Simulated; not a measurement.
**Single-point calculation of C₁₂H₈N₂Ru (charge +1)**

The run: single-point calculation of C₁₂H₈N₂Ru (Ru(C5H4CN)2), charge +1, multiplicity 2. Method and program: UKS r2SCAN-D4/def2-SVP.

The geometry comes from this level: PBE-D4/def2-SVP.

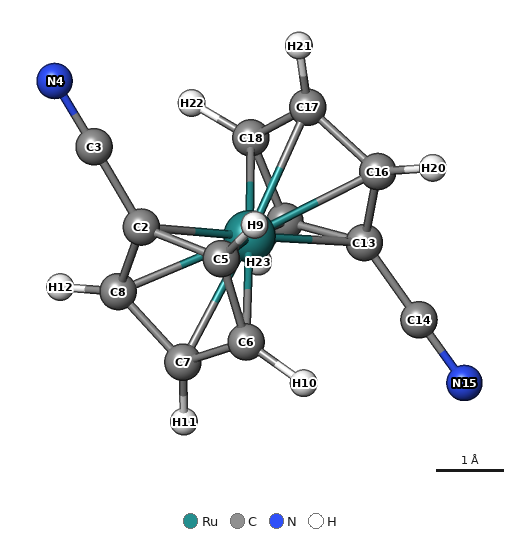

**Figure 1.** The structure (ball-and-stick view, seen at a tilt; atoms are numbered from 1 in the order of the input). Sticks mark near contacts.

Summary

- outcome: converged
- total energy: −18109.7386 eV
- mean-field energy: −18109.5015 eV
- dispersion energy: −0.2372 eV
- ⟨S²⟩: 0.757
- SCF solution under orbital rotations: stable
- HOMO (either spin): −11.11 eV
- LUMO (either spin): −10.55 eV
- hardware: 4 threads of Arm Neoverse V1, 23 GiB of memory available, shared host
- wall time: 2.6 min (CPU time 10 min)
- peak memory: 1.7 GiB

The input
```yaml
crystal:
  periodic: [false, false, false]
  atoms:
    - {symbol: Ru, position_ang: [-0.019932, 0.009019, -0.000064]}
    - {symbol: C, position_ang: [0.535971, 1.066314, 1.813354]}
    - {symbol: C, position_ang: [1.202573, 2.327548, 1.829197]}
    - {symbol: N, position_ang: [1.749650, 3.366615, 1.854135]}
    - {symbol: C, position_ang: [1.173311, -0.239488, 1.807171]}
    - {symbol: C, position_ang: [0.133518, -1.229237, 1.796920]}
    - {symbol: C, position_ang: [-1.140026, -0.553935, 1.790090]}
    - {symbol: C, position_ang: [-0.902879, 0.862727, 1.796474]}
    - {symbol: H, position_ang: [2.254473, -0.417381, 1.832952]}
    - {symbol: H, position_ang: [0.282562, -2.315932, 1.790900]}
    - {symbol: H, position_ang: [-2.123016, -1.040154, 1.784815]}
    - {symbol: H, position_ang: [-1.655811, 1.658942, 1.815817]}
    - {symbol: C, position_ang: [-0.433912, -1.112393, -1.812898]}
    - {symbol: C, position_ang: [-0.938656, -2.446679, -1.828175]}
    - {symbol: N, position_ang: [-1.355650, -3.544445, -1.852707]}
    - {symbol: C, position_ang: [0.966943, -0.726692, -1.799076]}
    - {symbol: C, position_ang: [1.021475, 0.707825, -1.792602]}
    - {symbol: C, position_ang: [-0.327365, 1.216353, -1.795636]}
    - {symbol: C, position_ang: [-1.232987, 0.101460, -1.804488]}
    - {symbol: H, position_ang: [1.815601, -1.419989, -1.817598]}
    - {symbol: H, position_ang: [1.935061, 1.314800, -1.782638]}
    - {symbol: H, position_ang: [-0.612873, 2.275216, -1.795180]}
    - {symbol: H, position_ang: [-2.328021, 0.139505, -1.830782]}
basis:
  gaussian: {orbitals: def2-SVP, initial_orbitals: start.molden}
total_charge: 1
magnetization: {spin_polarized: true, initial_magnetization: 1}
hamiltonian: {xc: r2scan, dispersion: d4}
scf: {omitted_lower_state_checks: [starts]}
output: {orbitals: {seedname: orbitals}}
```

Command:
```bash
dft run in.yaml --threads 4 --pin off --events-out ev --progress --plain --max-ram 6963MiB
```

Log
```
Functional definition: r2SCAN
  name "r2SCAN"
  cite "Furness, Kaplan, Ning, Perdew & Sun, J. Phys. Chem. Lett. 11, 8208 (2020) doi:10.1021/acs.jpclett.0c02405"
  cite "Furness, Kaplan, Ning, Perdew & Sun, J. Phys. Chem. Lett. 11, 9248 (2020) doi:10.1021/acs.jpclett.0c03077"
  parent r2scan
  parameter k0 = 0.174
  parameter k1 = 0.065
  parameter a1 = 4.9479
  exchange = r2scan_x(k0 = k0, k1 = k1, a1 = a1)
  correlation = r2scan_c
these checks for a lower state are left out or cut short: starts
3003 factors; their error is unknown
mean field evaluation 1: about -18109.4903 eV, gradient 3.8e0 eV
mean field evaluation 2: about -18109.6118 eV, gradient 1.3e-1 eV
mean field evaluation 4: about -18109.4787 eV, gradient 3.6e-1 eV
mean field evaluation 8: about -18109.5014 eV, gradient 1.1e-4 eV
mean field evaluation 16: about -18109.5014 eV, gradient 4.6e-5 eV
mean field -18109.50143640 eV, -665.5119027267 hartree, gradient 6.1e-6 eV, S^2 0.757232; 0 other end points of the search recorded, 0 dependent functions left out
reference -18109.50145339 eV, -665.5119033510 hartree; 55, 54 occupied and 212, 213 virtual orbitals, 3003 factors
Total energy: -18109.73862761 eV, -665.5206193429 hartree
Checks for a lower state left out: starts
```

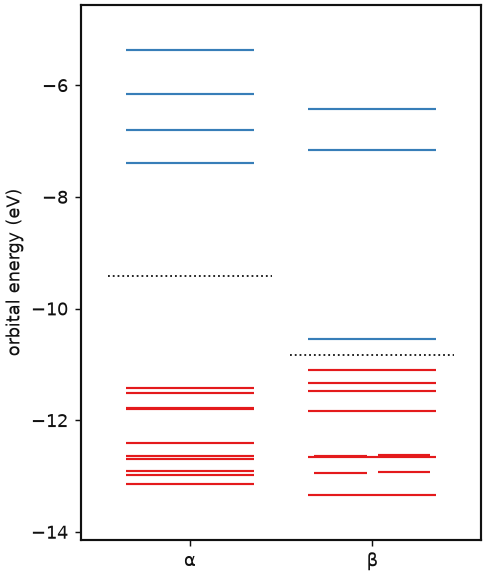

**Figure 2.** Orbital energies near the frontier for α and β spins; the dotted line parts filled from empty levels, and levels within 0.02 eV of each other stand side by side. α: highest filled −11.43 eV, lowest empty −7.39 eV, 4.04 eV apart; β: highest filled −11.11 eV, lowest empty −10.55 eV, 0.56 eV apart.
